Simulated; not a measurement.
# Angle-resolved view of the (001) face of hcp Re (8-atom slab)

Aim: the bands that angle-resolved photoemission would see on the (001) face of hcp Re (8-atom slab), and the vacuum level. Spin–orbit coupling is left out of the bands unless a step names it.

Program: an electronic-structure code. Level of theory: DFT, PBEsol, plane-wave PAW, default files, scalar-relativistic. Results are calculated unless marked as measured.

### 1. Set-up

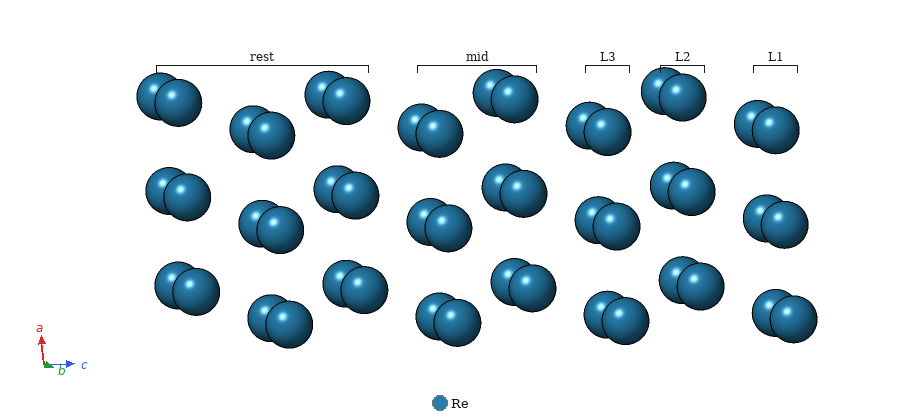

Start, viewed from the side, with the c axis across the page; rhenium blue. 3×2×1 cells are drawn.

The cell holds 8 atoms: 8 Re. Its edges and angles: a = 2.761 Å, b = 2.761 Å, c = 29.604 Å, α = 90.0°, β = 90.0°, γ = 120.0°. It derives from Re. How the cell was made: stoichiometric; both faces alike. Regions: L1, 1 atom (1 Re); L2, 1 atom (1 Re); L3, 1 atom (1 Re); mid, 2 atoms (2 Re); rest, 3 atoms (3 Re). Vacuum lies along c.

### 2. Relaxing the atoms

The cut or typed positions aren't at rest, and spectra shift with geometry, so the relaxation comes first. 2 atoms are held to stand for the bulk.

File input.yaml:

```yaml
crystal:
  lattice:
    - [2.7608, 0.0, 0.0]
    - [-1.3804, 2.3909229348, 0.0]
    - [0.0, 0.0, 29.6037]
  atoms:
    - { symbol: Re, position: [0.333333333, 0.666666667, 0.763543071] }
    - { symbol: Re, position: [0.666666667, 0.333333333, 0.68824505] }
    - { symbol: Re, position: [0.333333333, 0.666666667, 0.61294703] }
    - { symbol: Re, position: [0.666666667, 0.333333333, 0.53764901] }
    - { symbol: Re, position: [0.333333333, 0.666666667, 0.46235099] }
    - { symbol: Re, position: [0.666666667, 0.333333333, 0.38705297] }
    - { symbol: Re, position: [0.333333333, 0.666666667, 0.31175495] }
    - { symbol: Re, position: [0.666666667, 0.333333333, 0.236456929] }
kpoints:
  mp_grid: { grid: [12, 12, 1] }
scf:
  occupations: { method: fermi_dirac, width: 0.05 }
  n_extra_bands: 8
hamiltonian:
  xc: pbesol
  pseudopotentials: { kind: paw }
output:
  forces: true
  write_potential: true
  volumetric_format: []
relax:
  f_tol: 0.03
  max_steps: 45
  constraints: [{ sites: [3, 4] }]
```

Command:

```bash
$ dft run input.yaml --threads 4 --pin off --max-ram 12288MiB --backend cpu --events-out ev --progress --plain --runs-dir out
```

Numbers of over 12 decimals in the logs are rounded to 6 here.

The log of the run:

```text
scf.n_extra_bands = 8 over 60 filled bands (N_el = 120.0): the run solves 68 bands
Engine: dft, aarch64-unknown-linux-gnu
Pseudopotentials: kind: paw
Pseudopotential: Re, paw, valence charge 15, recommended cutoff 420 eV (normal), Re.paw
Functional definition: PBEsol
  exchange = pbesol_x
  correlation = pbesol_c
Crystal: 8 atoms, lattice volume = 195.410 Å³
Basis set: ecut = 420 eV, 3813 PW (Γ), exchange–correlation on 40×40×400 points (8 copies of the dense FFT grid, shifted against one another)
Bands: 68, of which v1, the nominal top of the filled ones, is band 60 counted from 1 (59 counted from 0)
Symmetry: 12 space group operations
Space group: P-3m1 (ITA 164), of the structure as read, at distance tolerance 5.8e-5 Å
k-points: 19 of 144
Non-local potential: Re, projectors of the file, l = 0: 3, l = 1: 2, l = 2: 2, l = 3: 1
PAW form: soft (Blöchl's): semilocal exchange-correlation on the pseudo side does not see the compensation charge
PAW frozen core: Re, regenerated for the run's functional, and the local potential with it (the file was generated under x = pbe(κ = 0.804, μ = 0.219515), c = pbe(β = 0.066725))
PAW one-centre angular grid: Re, 590 points (default); XC on 64 Gauss nodes
Initial density: superposition of atomic densities (neutral atoms: chi_scale 0, normalization atom), corrected by the library's trained network
Initial wavefunctions: pseudopotential atomic-orbital guess
Functional: x = pbesol(κ = 0.804, μ = 0.123457), c = pbesol(β = 0.046)
SCF iter   1: F=—  HF=-85895.339468 eV  |F-HF|=—  |Δ(HF+E_count)|=         —  Δρ=9.62e-3  dr2=3.20e0  ethr=1.77e-3  ⟨swp⟩=9.0  Hψ=6082  notcnv=0
preconditioner: auto → LDOS  [metal: Δε(μ)=0.013 eV  Ē_g=4.739 eV  σ=0.050 eV  W_gap=0.06  n_scr=22 (ndim 8)  ℏωp=19.9 eV  f_vac=0.355  D(μ)=7.25/eV (n_scr^D=24)  β→1.0]
SCF iter   2: F=—  HF=-85895.297837 eV  |F-HF|=—  |Δ(HF+E_count)|=   4.16e-2  Δρ=3.15e-3  dr2=7.40e-2  ethr=1.77e-3  ⟨swp⟩=1.8  Hψ=1578  notcnv=0
SCF iter   3: F=—  HF=-85895.293472 eV  |F-HF|=—  |Δ(HF+E_count)|=   4.37e-3  Δρ=1.67e-3  dr2=2.19e-2  ethr=6.16e-5  ⟨swp⟩=3.0  Hψ=2537  notcnv=0  defer=21
SCF iter   4: F=—  HF=-85895.289551 eV  |F-HF|=—  |Δ(HF+E_count)|=   3.92e-3  Δρ=3.32e-4  dr2=6.33e-4  ethr=1.83e-5  ⟨swp⟩=2.4  Hψ=2082  notcnv=0  defer=18
SCF iter   5: F=—  HF=-85895.289533 eV  |F-HF|=—  |Δ(HF+E_count)|=   1.81e-5  Δρ=9.99e-5  dr2=1.08e-4  ethr=5.28e-7  ⟨swp⟩=2.6  Hψ=2280  notcnv=0  defer=18
SCF iter   6: F=-85895.289534 eV  HF=-85895.289536 eV  |F-HF|=1.69e-6  |Δ(HF+E_count)|=   3.30e-6  Δρ=3.51e-5  dr2=4.79e-6  ethr=1.87e-8  ⟨swp⟩=12.5  Hψ=13342  notcnv=0
SCF 1 converged in 6 iterations: F = -85895.289534 eV  dr2 = 4.79e-6
  Residual-converged pass: ⟨swp⟩=1.3  Hψ=1374  notcnv=0  max |occ|·‖R‖ = 7.1e-9 eV (tolerance 1.0e-8 eV)  dr2=4.79e-6  dr2_onsite=3.51e-8  max |Δocc| = 5.2e-8
  greatest PAW one-centre occupation: 0.999 electrons in one spin orbital (limit 2), on the Re atom at site 5 (counted from 0), in its partial waves of l = 0
relax step   1: F+E_penalty+E_count = -85895.28953424 eV  Δ(F+E_penalty+E_count) = +0.000e0 eV  max|allowed force component| = 1.266e0 eV/Å  Δτ_max = 0.0000 Å  (6 SCF iters, dr2 threshold 2.25e-5 eV, accepted)
Initial density: handed on by an earlier stage of this run
Initial wavefunctions: those handed on with the density
iter 1 solved again at ethr=3.04e-3 eV; its pass at ethr=3.10e-3 eV (dr2=3.65e0 eV) is discarded
SCF iter   1: F=—  HF=-85895.606556 eV  |F-HF|=—  |Δ(HF+E_count)|=         —  Δρ=1.82e-2  dr2=3.80e0  ethr=3.04e-3  ⟨swp⟩=1.2  Hψ=5184  notcnv=0  defer=1
preconditioner: auto → LDOS  [metal: Δε(μ)=0.031 eV  Ē_g=4.986 eV  σ=0.050 eV  W_gap=0.15  n_scr=22 (ndim 8)  ℏωp=19.9 eV  f_vac=0.368  D(μ)=6.61/eV (n_scr^D=22)  β→1.0]
SCF iter   2: F=—  HF=-85895.689643 eV  |F-HF|=—  |Δ(HF+E_count)|=   8.31e-2  Δρ=1.54e-2  dr2=2.22e0  ethr=3.04e-3  ⟨swp⟩=3.2  Hψ=2237  notcnv=0  defer=3
SCF iter   3: F=—  HF=-85895.305011 eV  |F-HF|=—  |Δ(HF+E_count)|=   3.85e-1  Δρ=2.39e-3  dr2=8.28e-2  ethr=1.85e-3  ⟨swp⟩=2.4  Hψ=2169  notcnv=0  defer=26
SCF iter   4: F=—  HF=-85895.294771 eV  |F-HF|=—  |Δ(HF+E_count)|=   1.02e-2  Δρ=1.25e-3  dr2=1.23e-2  ethr=6.90e-5  ⟨swp⟩=2.3  Hψ=1937  notcnv=0  defer=27
SCF iter   5: F=—  HF=-85895.292242 eV  |F-HF|=—  |Δ(HF+E_count)|=   2.53e-3  Δρ=2.78e-4  dr2=3.22e-4  ethr=1.03e-5  ⟨swp⟩=2.4  Hψ=2070  notcnv=0  defer=27
SCF iter   6: F=—  HF=-85895.292224 eV  |F-HF|=—  |Δ(HF+E_count)|=   1.81e-5  Δρ=1.02e-4  dr2=2.53e-5  ethr=8.33e-8  ⟨swp⟩=12.7  Hψ=14641  notcnv=0
SCF iter   7: F=-85895.292232 eV  HF=-85895.292234 eV  |F-HF|=1.72e-6  |Δ(HF+E_count)|=   9.61e-6  Δρ=2.97e-5  dr2=3.90e-6  ethr=2.11e-8  ⟨swp⟩=13.3  Hψ=12795  notcnv=0
SCF 2 converged in 7 iterations: F = -85895.292232 eV  dr2 = 3.90e-6
  Residual-converged pass: ⟨swp⟩=1.0  Hψ=1368  notcnv=0  max |occ|·‖R‖ = 7.0e-9 eV (tolerance 1.0e-8 eV)  dr2=3.90e-6  dr2_onsite=1.59e-8  max |Δocc| = 1.1e-10
  greatest PAW one-centre occupation: 0.999 electrons in one spin orbital (limit 2), on the Re atom at site 6 (counted from 0), in its partial waves of l = 0
relax step   2: F+E_penalty+E_count = -85895.29223229 eV  Δ(F+E_penalty+E_count) = -2.698e-3 eV  max|allowed force component| = 1.814e0 eV/Å  Δτ_max = 0.1946 Å  (7 SCF iters, dr2 threshold 1.00e-4 eV, accepted)
iter 1 solved again at ethr=2.22e-3 eV; its pass at ethr=3.10e-3 eV (dr2=2.67e0 eV) is discarded
SCF iter   1: F=—  HF=-85895.576373 eV  |F-HF|=—  |Δ(HF+E_count)|=         —  Δρ=9.14e-3  dr2=2.65e0  ethr=2.22e-3  ⟨swp⟩=1.2  Hψ=4291  notcnv=0  defer=10
preconditioner: auto → LDOS  [metal: Δε(μ)=0.009 eV  Ē_g=4.908 eV  σ=0.050 eV  W_gap=0.05  n_scr=22 (ndim 8)  ℏωp=19.9 eV  f_vac=0.365  D(μ)=7.77/eV (n_scr^D=54)  β→1.0]
SCF iter   2: F=—  HF=-85895.530722 eV  |F-HF|=—  |Δ(HF+E_count)|=   4.57e-2  Δρ=4.16e-3  dr2=1.95e-1  ethr=2.21e-3  ⟨swp⟩=2.1  Hψ=1498  notcnv=0  defer=10
SCF iter   3: F=—  HF=-85895.518263 eV  |F-HF|=—  |Δ(HF+E_count)|=   1.25e-2  Δρ=2.72e-3  dr2=7.21e-2  ethr=1.63e-4  ⟨swp⟩=3.2  Hψ=2692  notcnv=0  defer=21
SCF iter   4: F=—  HF=-85895.506804 eV  |F-HF|=—  |Δ(HF+E_count)|=   1.15e-2  Δρ=3.77e-4  dr2=8.25e-4  ethr=6.01e-5  ⟨swp⟩=2.2  Hψ=2015  notcnv=0  defer=23
SCF iter   5: F=—  HF=-85895.506768 eV  |F-HF|=—  |Δ(HF+E_count)|=   3.53e-5  Δρ=1.34e-4  dr2=7.28e-5  ethr=8.33e-8  ⟨swp⟩=13.4  Hψ=15091  notcnv=0
SCF iter   6: F=-85895.506759 eV  HF=-85895.506764 eV  |F-HF|=4.89e-6  |Δ(HF+E_count)|=   4.91e-6  Δρ=5.04e-5  dr2=8.32e-6  ethr=6.07e-8  ⟨swp⟩=13.5  Hψ=13894  notcnv=0
SCF 3 converged in 6 iterations: F = -85895.506759 eV  dr2 = 8.32e-6
relax step   3: F+E_penalty+E_count = -85895.50675863 eV  Δ(F+E_penalty+E_count) = -2.145e-1 eV  max|allowed force component| = 1.228e-1 eV/Å  Δτ_max = 0.0719 Å  (6 SCF iters, dr2 threshold 1.00e-4 eV, accepted)
SCF iter   1: F=—  HF=-85895.512612 eV  |F-HF|=—  |Δ(HF+E_count)|=         —  Δρ=2.89e-3  dr2=1.12e-1  ethr=2.26e-3  ⟨swp⟩=2.1  Hψ=1879  notcnv=0  defer=19
preconditioner: auto → LDOS  [metal: Δε(μ)=0.009 eV  Ē_g=4.879 eV  σ=0.050 eV  W_gap=0.04  n_scr=22 (ndim 8)  ℏωp=19.9 eV  f_vac=0.365  D(μ)=7.87/eV (n_scr^D=54)  β→1.0]
SCF iter   2: F=—  HF=-85895.509942 eV  |F-HF|=—  |Δ(HF+E_count)|=   2.67e-3  Δρ=1.31e-3  dr2=9.21e-3  ethr=9.37e-5  ⟨swp⟩=2.2  Hψ=1782  notcnv=0  defer=26
SCF iter   3: F=—  HF=-85895.508788 eV  |F-HF|=—  |Δ(HF+E_count)|=   1.15e-3  Δρ=4.05e-4  dr2=1.79e-3  ethr=7.68e-6  ⟨swp⟩=3.2  Hψ=2555  notcnv=0  defer=26
SCF iter   4: F=—  HF=-85895.508663 eV  |F-HF|=—  |Δ(HF+E_count)|=   1.26e-4  Δρ=9.53e-5  dr2=7.55e-5  ethr=1.49e-6  ⟨swp⟩=2.6  Hψ=1820  notcnv=0  defer=26
SCF iter   5: F=—  HF=-85895.508516 eV  |F-HF|=—  |Δ(HF+E_count)|=   1.47e-4  Δρ=2.35e-5  dr2=4.22e-6  ethr=6.29e-8  ⟨swp⟩=2.3  Hψ=1870  notcnv=0  defer=26
SCF iter   6: F=-85895.508516 eV  HF=-85895.508516 eV  |F-HF|=1.54e-7  |Δ(HF+E_count)|=   4.04e-7  Δρ=8.40e-6  dr2=3.42e-7  ethr=7.86e-10  ⟨swp⟩=12.9  Hψ=11918  notcnv=0
SCF 4 converged in 6 iterations: F = -85895.508516 eV  dr2 = 3.42e-7
relax step   4: F+E_penalty+E_count = -85895.50851586 eV  Δ(F+E_penalty+E_count) = -1.757e-3 eV  max|allowed force component| = 2.604e-2 eV/Å  Δτ_max = 0.0252 Å  (6 SCF iters, dr2 threshold 9.43e-7 eV, accepted)
iter 1 solved again at ethr=2.88e-10 eV; its pass at ethr=3.10e-3 eV (dr2=3.45e-7 eV) is discarded
SCF iter   1: F=—  HF=-85895.508551 eV  |F-HF|=—  |Δ(HF+E_count)|=         —  Δρ=8.42e-6  dr2=3.48e-7  ethr=2.88e-10  ⟨swp⟩=1.2  Hψ=3198  notcnv=0  defer=26
preconditioner: auto → LDOS  [metal: Δε(μ)=0.023 eV  Ē_g=4.892 eV  σ=0.050 eV  W_gap=0.11  n_scr=22 (ndim 8)  ℏωp=19.9 eV  f_vac=0.365  D(μ)=7.88/eV (n_scr^D=54)  β→1.0]
SCF iter   2: F=-85895.508516 eV  HF=-85895.508516 eV  |F-HF|=2.53e-8  |Δ(HF+E_count)|=   3.45e-5  Δρ=3.87e-6  dr2=5.09e-8  ethr=8.33e-11  ⟨swp⟩=9.8  Hψ=11354  notcnv=0
SCF 5 converged in 2 iterations: F = -85895.508516 eV  dr2 = 5.09e-8
relax step   5: F+E_penalty+E_count = -85895.50851610 eV  Δ(F+E_penalty+E_count) = -2.417e-7 eV  max|allowed force component| = 2.616e-2 eV/Å  Δτ_max = 0.0000 Å  (2 SCF iters, accepted)
NSCF: frozen V_eff on 19 k-points
the band table was solved once a step of the walk had ended and its energy, with any forces and stress, was formed, with the checks that follow a solve (6124 applications of the Hamiltonian). They found nothing against the state; the energy, forces and stress were not computed again (output.eigenvalues in the input reference)
WARN: The output density's exchange-correlation potential varies sharply where the density is thin. Do not read a vacuum level from v_tot or v_xc, or from such a field of the output density. On a cell that repeats whose density bears no net charge and no dipole along the vacuum's axis use v_es (v_loc + v_h of the components); under efield.dipole_correction with no amplitude use v_es + v_field, which holds any externa [...]
SCF converged after 2 iterations
Free energy (F): -85895.508516 eV
Harris-Foulkes:  -85895.508516 eV  (|F-HF|=2.53e-8)
Internal energy: -85895.446449 eV  (E = F + TS)
E sigma→0 (E₀):  -85895.477482 eV
Entropy (-TS):   -0.062067 eV (-7.758 meV/atom)
Fermi energy:    12.372547 eV
--- Per-component energies (eV) ---
  E_band       = -1952.713858
  E_kinetic    = 4329.688124
  E_local      = -168000.092825  (includes V_loc(G=0)·N_el)
  E_nonlocal   = 409.953090
  E_hartree    = 82451.574506
  E_xc         = -3208.133754
  E_vxc        = -2429.964266  (∫ρ·V_xc dr)
  E_paw        = -68248.222086  (= ΣΔE_a)
  E_vpaw       = -1165.462934  (= ΣTr[D̂ρ^β])
  E_aug_tail   = -0.000589  (compensation charges beyond the density's cutoff)
  E_ewald      = 66367.920994
  E_core_change = 1.866092  (= ΣΔE_core)
  E_smearing   = -0.062067  (= −TS)
  E_closure    = 0.000000  (closes the sum)
  Σ components = -85895.508516   (vs F -85895.508516, Δ=0.00e0)
--- Forces (eV/Å), atoms counted from 1 ---
  atom   1  Re    -0.00000000     0.00000000    -0.01793127
  atom   2  Re     0.00000000    -0.00000000    -0.02616486
  atom   3  Re     0.00000000     0.00000000     0.02306507
  atom   4  Re     0.00000000    -0.00000000     0.43503707
  atom   5  Re     0.00000000     0.00000000    -0.43503707
  atom   6  Re     0.00000000    -0.00000000    -0.02306507
  atom   7  Re     0.00000000     0.00000000     0.02616486
  atom   8  Re    -0.00000000    -0.00000000     0.01793127
  max |Σ_I F_I| component: 6.94e-18 eV/Å
--- Band table (eV; the first three rows and the last of 19) ---
  k-point 0: bands = [... 56 lower, 11.1415, 11.1415, 11.3687, 11.3687, 11.5575, 11.5575, 11.9088, 12.8001, ... 4 higher]
  k-point 1: bands = [... 56 lower, 11.2518, 11.3347, 11.4060, 11.4219, 11.5656, 11.7768, 11.9172, 12.3285, ... 4 higher]
  k-point 2: bands = [... 56 lower, 11.5065, 11.5304, 11.6040, 11.6448, 11.8365, 11.8491, 12.0099, 12.1344, ... 4 higher]
  k-point 18: bands = [... 56 lower, 10.8638, 12.2776, 12.2973, 12.3970, 13.0080, 13.8571, 14.7653, 14.9127, ... 4 higher]
--- Relaxed structure (5 steps of the walk, 5 accepted, 0 SCFs on fresh bases) ---
  F+E_penalty+E_count = -85895.50851610 eV   max|allowed force component| = 2.616e-2 eV/Å
  atoms:
    - { symbol: Re, position: [0.333333, 0.666667, 0.758831] }
    - { symbol: Re, position: [0.666667, 0.333333, 0.688378] }
    - { symbol: Re, position: [0.333333, 0.666667, 0.610868] }
    - { symbol: Re, position: [0.666667, 0.333333, 0.537649] }
    - { symbol: Re, position: [0.333333, 0.666667, 0.46235099] }
    - { symbol: Re, position: [0.666667, 0.333333, 0.389132] }
    - { symbol: Re, position: [0.333333, 0.666667, 0.311622] }
    - { symbol: Re, position: [0.666667, 0.333333, 0.241169] }
```

Elapsed: 19 s, on 4 threads of Arm Neoverse V1, shared host; peak memory 0.7 GiB; 75 s of CPU time.

Relaxation path:

```csv
step,energy less that of the first step (eV),largest force component (eV/Å)
1,0.0000,1.2661
2,-0.0027,1.8137
3,-0.2172,0.1228
4,-0.2190,0.0260
5,-0.2190,0.0262
```

Forces are held to the 12 operations that the run works with; a distortion that breaks them can't arise in this run.

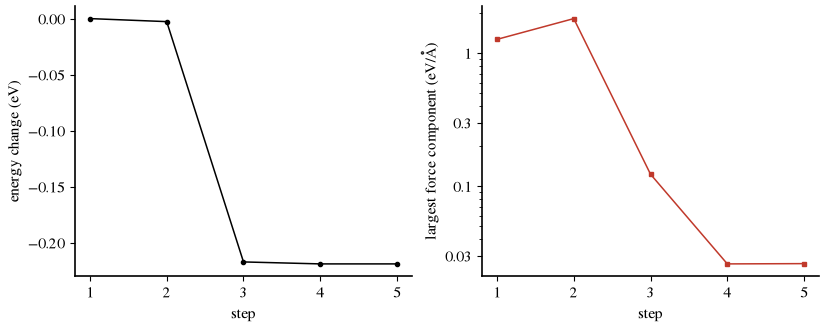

Energy and largest force along the relaxation.

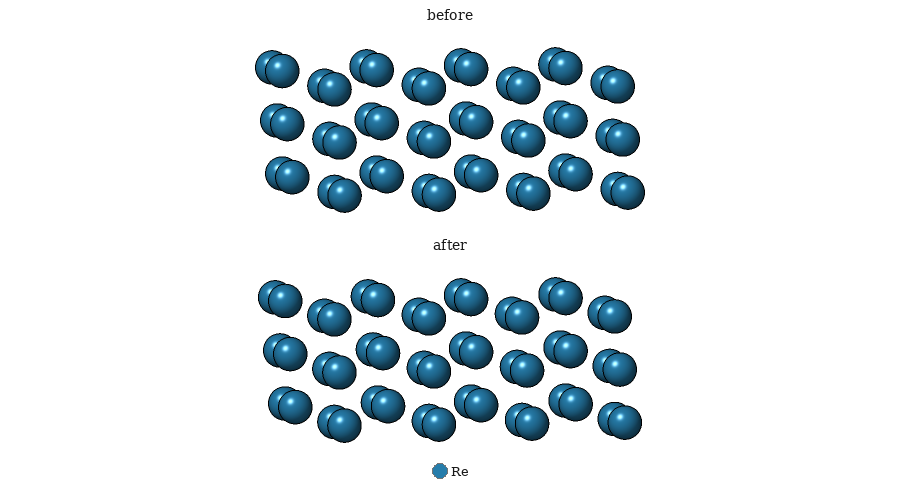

Before and after, at one scale.

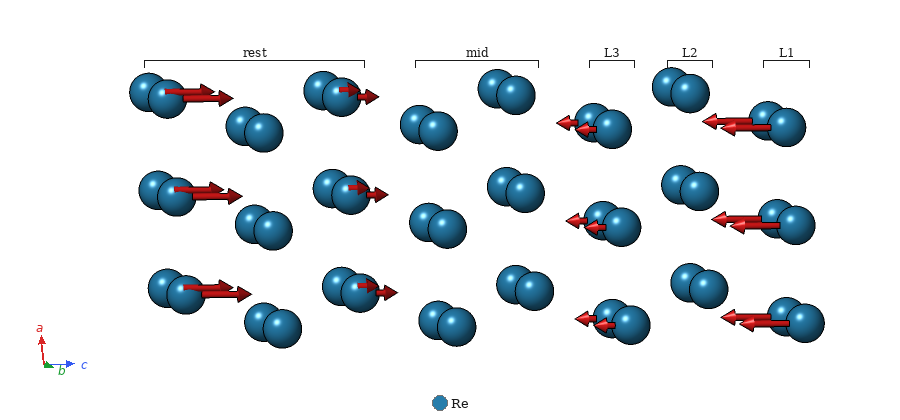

Displacements in the relaxation, exaggerated; the longest in the cell stands for 0.14 Å. 3×2×1 cells are drawn.

The atoms that moved most (Å):

```
atom     dx     dy      dz  length
 Re1  0.000  0.000  -0.140   0.140
 Re8  0.000  0.000   0.140   0.140
 Re3  0.000  0.000  -0.062   0.062
 Re6  0.000  0.000   0.062   0.062
```

Numbers from this step:

| Quantity | Value |
| --- | --- |
| free energy | -85895.5085 eV |
| energy at zero smearing | -85895.4775 eV |
| smearing term TS | 0.06207 eV |
| Fermi energy | 12.37 eV |
| symmetry operations | 12 |
| work function, upper face | 5.013 eV |
| work function, lower face | 5.013 eV |

The relaxation ends 27 meV an atom lower, with a largest force component of 0.026 eV/Å on the free atoms.

(Part 1 of 2 ends here.)

[Logs are printed without paths, hosts, clocks, repeated set-up lines and the standing remarks that a program may print on its own settings, such as how far it seeks lower states.]

[Hosts, paths, dates, database ids (printed as entryN), source tags and the programs' standing remarks are cut or masked in the printed files.]

[Maps of the electrostatic potential energy from the program leave out the sawtooth potential of an applied field or a dipole correction, so their vacuum need not be flat; work functions include it.]
